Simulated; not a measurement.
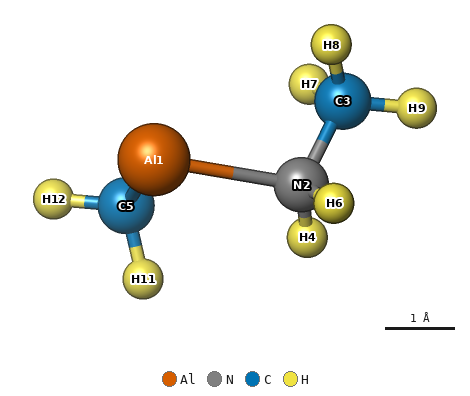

Fig. 1: The input geometry (ball-and-stick view, seen at a tilt; atoms are numbered from 1 in the order of the input). Sticks mark near contacts.

Single-point calculation of C₂H₈AlN

C₂H₈AlN, computed with RKS PBE0-D4/def2-TZVPP.

The geometry is the product side of a reaction. The reaction was set up to form N2–H4 and to break Al1–N2 and Al1–H4 (atoms counted from 1 in the order of the input); sticks are drawn by distance alone. The geometry comes from this level: PBE0-D4/def2-TZVP.

Log
```
Functional definition: PBE0
  name "PBE0"
  cite "Adamo & Barone, J. Chem. Phys. 110, 6158 (1999) doi:10.1063/1.478522"
  cite "Perdew, Burke & Ernzerhof, Phys. Rev. Lett. 77, 3865 (1996) doi:10.1103/PhysRevLett.77.3865"
  parent pbe
  parameter a = 0.25
  parameter kappa = 0.804
  parameter beta = 0.06672455060314922
  exchange = (1 - a)*pbe_x(kappa = kappa, mu = beta*pi^2/3) + a*exact_x
  correlation = pbe_c(beta = beta)
1287 factors; their error is unknown
mean field evaluation 1: about -10272.3485 eV, gradient 7.5e1 eV
mean field evaluation 2: about -10261.3561 eV, gradient 9.5e1 eV
mean field evaluation 4: about -10284.8171 eV, gradient 5.0e0 eV
mean field evaluation 8: about -10284.8692 eV, gradient 8.2e-2 eV
mean field evaluation 16: about -10284.8709 eV, gradient 2.1e-5 eV
mean field -10284.87092255 eV, -377.9620350676 hartree, gradient 2.1e-5 eV, S^2 0.000000; 0 other end points of the search recorded, 0 dependent functions left out
reference -10284.87095430 eV, -377.9620362345 hartree; 20, 20 occupied and 227, 227 virtual orbitals, 1287 factors
Total energy: -10285.06225234 eV, -377.9690663079 hartree
```

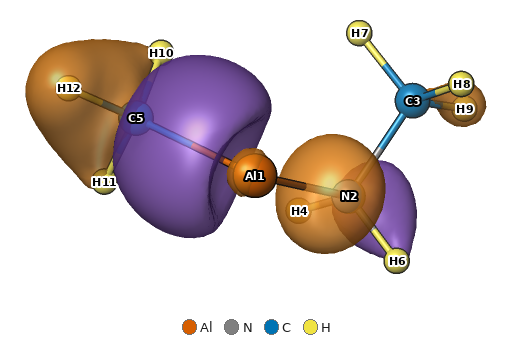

Fig. 2: One frontier orbital at ±0.15 Å⁻³ᐟ² (orange and purple are the two phases), seen at a tilt. The HOMO−1, at −7.82 eV. By Hirshfeld shares it lies mainly on C5 (35 %), Al1 (25 %) and N2 (15 %).

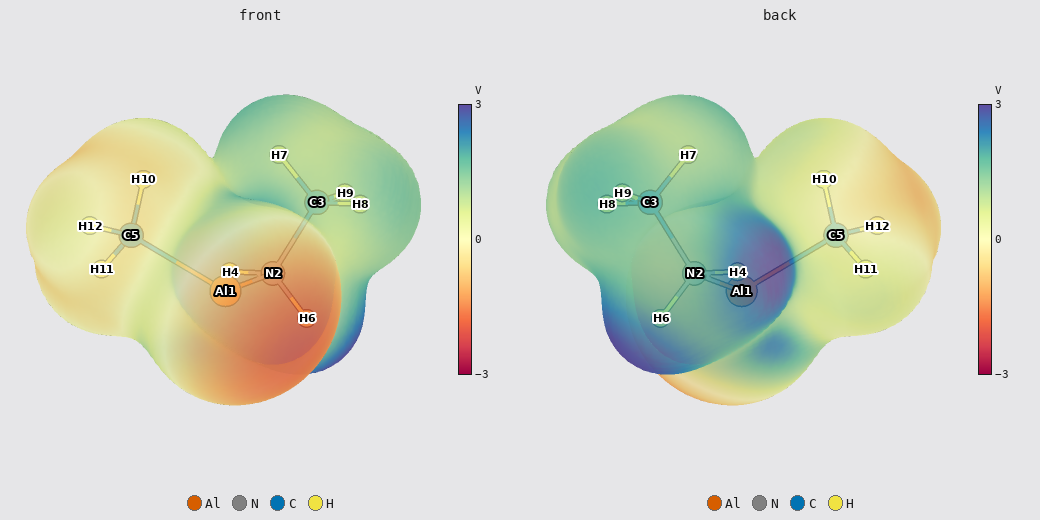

Fig. 3: The electrostatic potential painted on the density surface at 0.004 e/bohr³, seen at a tilt and from behind; red is negative and blue positive.

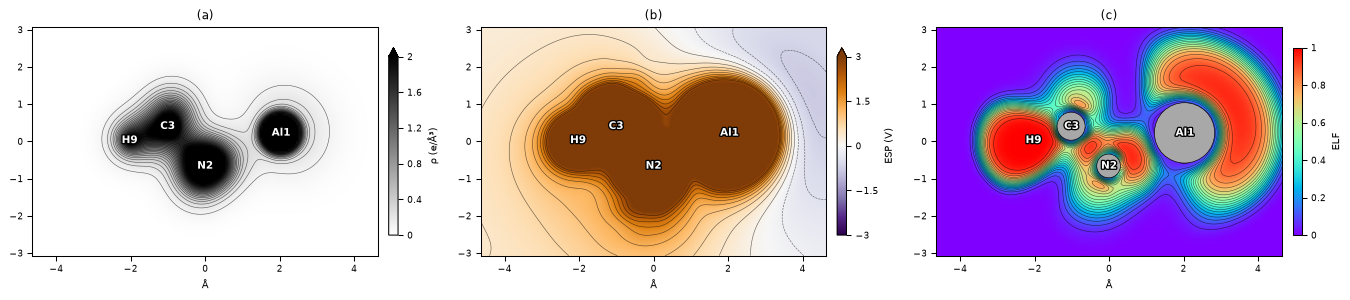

Fig. 4: (a) electron density; (b) electrostatic potential; (c) ELF on the plane of atoms Al1, N2 and C3. Grey discs, where drawn, cover atomic cores. Atoms in the plane: Al, N, C and H. C–H (1.09 Å): ρ at the midpoint is about 2 e/Å³; the ELF climbs to about 1 towards the hydrogen, as it does in any bond to H; a covalent bond by its length.

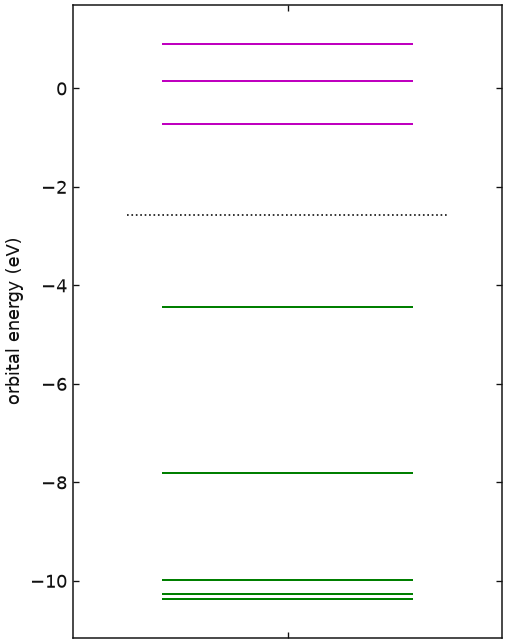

Fig. 5: Orbital energies near the frontier; the dotted line parts filled from empty levels, and levels within 0.02 eV of each other stand side by side. Highest filled −4.44 eV, lowest empty −0.72 eV, 3.72 eV apart.

The run was set up as follows.

Input file
```yaml
crystal:
  periodic: [false, false, false]
  atoms:
    - {symbol: Al, position_ang: [-1.562932, 0.930476, 0.037914]}
    - {symbol: N, position_ang: [-0.288498, -0.749946, 0.746880]}
    - {symbol: C, position_ang: [0.934259, -0.221590, 1.360974]}
    - {symbol: H, position_ang: [-0.059108, -1.360693, -0.031563]}
    - {symbol: C, position_ang: [-0.623608, 0.760816, -1.743282]}
    - {symbol: H, position_ang: [-0.812326, -1.294887, 1.422446]}
    - {symbol: H, position_ang: [1.506168, 0.319713, 0.606883]}
    - {symbol: H, position_ang: [0.658455, 0.484641, 2.146629]}
    - {symbol: H, position_ang: [1.567133, -1.002399, 1.789097]}
    - {symbol: H, position_ang: [0.473127, 0.792987, -1.667157]}
    - {symbol: H, position_ang: [-0.878431, -0.201020, -2.215629]}
    - {symbol: H, position_ang: [-0.914138, 1.541903, -2.453191]}
basis:
  gaussian: {orbitals: def2-TZVPP}
hamiltonian: {xc: pbe0, dispersion: d4}
output: {orbitals: {seedname: orbitals}}
```

Command:
```bash
dft run in.yaml --threads 4 --pin off --events-out ev --progress --plain --max-ram 9574MiB
```

Results in brief

| quantity | value |
| --- | --- |
| outcome | converged |
| total energy | −10285.0623 eV |
| mean-field energy | −10284.8710 eV |
| dispersion energy | −0.1913 eV |
| SCF solution under orbital rotations | stable |
| HOMO | −4.44 eV |
| LUMO | −0.72 eV |
| hardware | 4 threads of Arm Neoverse V1, 23 GiB of memory available, shared host |
| wall time | 2.7 s (CPU time 9.8 s) |
| peak memory | 0.52 GiB |
